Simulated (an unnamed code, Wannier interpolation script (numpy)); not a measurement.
# SnSb: Hall response at cheaper and tighter settings, part 2 of 2

Aim: repeat the whole chain for SnSb with tighter settings, and see what each step buys.

unnamed code; PBE, plane waves, spinors with spin–orbit coupling; Wannier interpolation.

So far. Step 8 (The state with spin–orbit coupling, the unnamed code): Against the run before, the free energy moves by 7.3 meV an atom.

## Step 9: Wannier functions

Level of this step: PBE plane-wave DFT on spinors with spin-orbit coupling, PAW potentials; Wannier functions (unnamed code).

The Wannier step is made anew for this run.

Trial orbitals: Sn 5s, Sn 5p, Sb 5s and Sb 5p (16 spinor functions). The windows are counted from the Fermi energy of the run before: outer to 12.2 eV above it, frozen to 1.3 eV.

input.yaml reads:

```yaml
crystal:
  lattice:
    - [0.0, 3.065, 3.065]
    - [3.065, 0.0, 3.065]
    - [3.065, 3.065, 0.0]
  atoms:
    - { symbol: Sn, position: [0.0, 0.0, 0.0] }
    - { symbol: Sb, position: [0.5, 0.5, 0.5] }
kpoints:
  mp_grid: { grid: [8, 8, 8] }
scf:
  occupations: { method: fermi_dirac, width: 0.05 }
  n_extra_bands: 9
  max_iter: 120
hamiltonian:
  xc: pbe
magnetization:
  noncollinear: true
  spin_orbit: true
checkpoint:
  read: ck
output:
  wannier:
    kmesh: [5, 5, 5]
    projections:
      - { species: Sn, l: s, shell: 5 }
      - { species: Sn, l: p, shell: 5 }
      - { species: Sb, l: s, shell: 5 }
      - { species: Sb, l: p, shell: 5 }
    seedname: w
    disentanglement: { window: [-1.79, 22.24], frozen_window: [-1.79, 11.36] }
```

On the command line:

```
$ dft run input.yaml --threads 4 --pin off --max-ram 9216MiB --backend cpu --events-out ev --progress --plain --runs-dir out
```

Numbers of over 12 decimals in the logs are rounded to 6 here.

Output:

```text
[...]
Crystal: 2 atoms, lattice volume = 57.587 Å³
Basis set: ecut = 420 eV, 1139 PW (Γ)
Bands: 38, of which v1, the nominal top of the filled ones, is band 29 counted from 1 (28 counted from 0)
Symmetry: 48 space group operations + 48 with time reversal
[...]
k-points: 29 of 512
Projection manifold: j_resolved (fully-relativistic pseudo-atomic orbitals)
[...]
k-point 0: bands = [... 25 lower, 8.7675, 9.5261, 9.5261, 9.5261, 9.5261, 14.0829, 14.0829, 14.9083, ... 5 higher]
  k-point 1: bands = [... 25 lower, 8.9802, 9.5449, 9.5449, 10.1757, 10.1757, 13.4267, 13.4267, 14.0607, ... 5 higher]
  k-point 2: bands = [... 25 lower, 9.1385, 9.6439, 9.6439, 10.8265, 10.8265, 12.2668, 12.2668, 12.7570, ... 5 higher]
  k-point 28: bands = [... 25 lower, 5.7695, 5.8440, 5.8440, 11.0361, 11.0361, 11.8265, 11.8265, 15.7160, ... 5 higher]
[key lines of the parts left out:]
SCF converged after 3 iterations
Magnetization: |M| = 0.0000 μB,  M = (+0.0000, +0.0000, +0.0000) μB
Free energy (F): -12513.246170 eV
Fermi energy:    10.026897 eV
```

Wall time 8.3 s (4 threads of AMD EPYC 9R14 (Zen 4), shared host); peak memory 0.86 GiB; 27 s of CPU time.

The run warns that some states missed the solver's threshold; the test on the path below shows whether that reached the model.

The run wrote the overlaps, projections and energies for the next step.

## Step 10: Berry-phase sums

The script again builds its own model from the overlaps and sums it.

berry.in reads:

```
seed = w
model = projections
fermi_energy = 10.02684
temperature = 300
threads = 4
electrons = 9
meshes = 30 30 30  60 60 60  90 90 90
reduce_mesh = true
outer_window = -1.79 19.49
frozen_window = -1.79 11.96
subspace_iterations = 15
spread_steps = 150
start = atomic
broadening = 0.1
bands_file = bands.tsv
path = 0 0 0  0.5 0 0.5  0.625 0.25 0.625  0.375 0.375 0.75  0 0 0  0.5 0.5 0.5
check_window = 1.5
```

On the command line:

```
$ python berry.py berry.in
```

Output:

```text
Wannier interpolation of Berry-phase quantities

 bands 50, functions 16, k-points 125 (5 5 5), neighbours 8
 states in the outer window: 18 to 28; frozen: 10 to 14
 subspace: Omega_I = 30.3479 A^2 after 15 iterations; least singular value of the projections 3.80e-01; spread descent 16 steps; share on the trial orbitals 0.9970
 total spread 42.2922 A^2
   n      centre (A)                     spread (A^2)
   1    0.0000    0.0000    0.0000     1.6476
   2    0.0000    0.0000    0.0000     1.6476
   3    0.0000    0.0000    0.0000     3.2390
   4    0.0000    0.0000    0.0000     3.2390
   5    0.0000    0.0000    0.0000     3.2391
   6    0.0000    0.0000    0.0000     3.2391
[...]
sums are averaged over 96 operations of the point group (48 with time reversal)
 Fermi level of the model for 9 electrons at 300 K: 10.0380 eV (+11 meV from the typed one)

 bands on the path within 1.5 eV of the Fermi level: miss against the run's own, r.m.s. 26.1 meV, largest 74 meV (492 levels)
 model ready after 2 s

 anomalous Hall conductivity at the Fermi level (S/cm)
   mesh            T = 0: yz          zx          xy    |  T: yz          zx          xy       seconds   points summed
   30   30   30          0.0         0.0         0.0  |         0.0         0.0         0.0       2.3     27000
   60   60   60          0.0         0.0         0.0  |         0.0         0.0         0.0       0.8      9000
   90   90   90          0.0         0.0         0.0  |         0.0         0.0         0.0       2.1     24375
 mesh 30 30 30: spin Hall z:xy x:yz y:zx     120.4     120.4     120.4; orbital   -1087.4   -1087.4   -1087.4; Nernst   0.000   0.000   0.000
 mesh 60 60 60: spin Hall z:xy x:yz y:zx     120.2     120.2     120.2; orbital   -1087.0   -1087.0   -1087.0; Nernst   0.000   0.000   0.000
 mesh 90 90 90: spin Hall z:xy x:yz y:zx     120.0     120.0     120.0; orbital   -1086.2   -1086.2   -1086.2; Nernst   0.000   0.000   0.000
 largest part removed by the averaging on the shifted mesh 30 30 30 (noise of model and mesh): ahc 0, shc 1, ohc 4

 at the Fermi level, T = 300 K: states below 9.000, density of states 0.927 /eV a cell
[...]
plasma energies xx yy zz (eV):    8.574    8.574    8.574
[...]
spin Hall conductivity ((hbar/e) S/cm); rows current, columns field
   x         0.0        0.0        0.0
             0.0        0.0      120.0
             0.0     -120.0        0.0
   y         0.0        0.0     -120.0
             0.0        0.0        0.0
           120.0        0.0        0.0
   z         0.0      120.0        0.0
          -120.0        0.0        0.0
             0.0        0.0        0.0
 orbital (atom-centred) Hall conductivity ((hbar/e) S/cm); rows current, columns field
   x         0.0        0.0        0.0
             0.0        0.0    -1086.2
             0.0     1086.2        0.0
   y         0.0        0.0     1086.2
             0.0        0.0        0.0
         -1086.2        0.0        0.0
   z         0.0    -1086.2        0.0
          1086.2        0.0        0.0
             0.0        0.0        0.0
[...]
done after 8 s
```

Run time: 7.9 s. Hardware: 4 threads; peak memory 0.24 GiB; 24 s of CPU time.

The model follows the run's bands within 1.5 eV of the Fermi energy to 26 meV r.m.s. and 74 meV at worst, inside the 50 and 400 meV that were set as limits.

On the meshes from coarse to fine the spin Hall component z:xy at 300 K reads 120, 120 and 120 (hbar/e) S/cm. The last step changes it by under 1 %, so at the Fermi energy the sum has settled for this model.

## Step 11: Side by side

| run | spin Hall conductivity ((hbar/e) S/cm) | miss along the path near the Fermi energy, r.m.s. (eV) | core-minutes |
| --- | --- | --- | --- |
| 420 eV, SCF 6×6×6, Wannier 4×4×4 | 138 | 0.0337 | 1.1 |
| 420 eV, SCF 8×8×8, Wannier 5×5×5 | 120 | 0.0261 | 1.4 |

The runs together, line z:xy. Table of spin Hall conductivity, z:xy by shift of the Fermi energy, zero at the neutral filling; values in (hbar/e) S/cm:

| shift of the Fermi energy (eV) | 420 eV, SCF 6×6×6, Wannier 4×4×4 | 420 eV, SCF 8×8×8, Wannier 5×5×5 |
| --- | --- | --- |
| -1.50 | 309 | 316 |
| -1.25 | 324 | 310 |
| -1.00 | 289 | 291 |
| -0.75 | 174 | 162 |
| -0.50 | 27.7 | 1.9 |
| -0.25 | 57 | 27.4 |
| 0.00 | 138 | 120 |
| 0.25 | 144 | 130 |
| 0.50 | 152 | 132 |
| 0.75 | 377 | 316 |
| 1.00 | 668 | 682 |
| 1.25 | 576 | 643 |
| 1.50 | 313 | 261 |

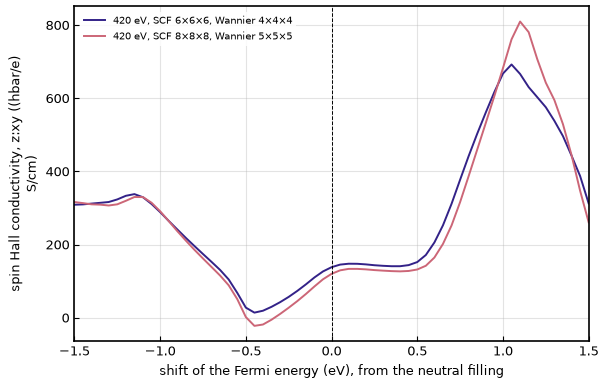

Spin Hall conductivity, z:xy, plotted against shift of the Fermi energy.

## Step 12: Results

```yaml
spin_hall_conductivity_z_xy_420_ev_scf_6x6x6_wannier_4x4x4: 138 (hbar/e) S/cm
spin_hall_conductivity_z_xy_420_ev_scf_8x8x8_wannier_5x5x5: 120 (hbar/e) S/cm
```

What this shows: Runs whose values don't stand are left out. From the first to the last of the runs compared the spin Hall conductivity goes from 138 to 120 (hbar/e) S/cm, at 1.2 times the cost; the last two still differ by 18, so even the tightest is not shown to be converged. Some of the Wannier steps also ran the program's own minimisation, which adds to their cost and isn't used in the sums. Only the intrinsic part is computed; wherever there are carriers, scattering adds side-jump and skew parts of either sign.

[Logs and program files are shortened in this print: banners, set-up blocks, solver, clock and traceback lines can be left out without a mark of their own.]

[Logs are printed without paths, hosts, clocks, repeated set-up lines and the standing remarks that a program may print on its own settings, such as how far it seeks lower states.]

[Hosts, paths, dates, database ids (printed as entryN), source tags and the programs' standing remarks are cut or masked in the printed files.]

[Where a cell is said to come from a database of computed structures, the database is the Materials Project.]

[Lattice constants of own cells that a recipe calls measured were typed without a cited source.]
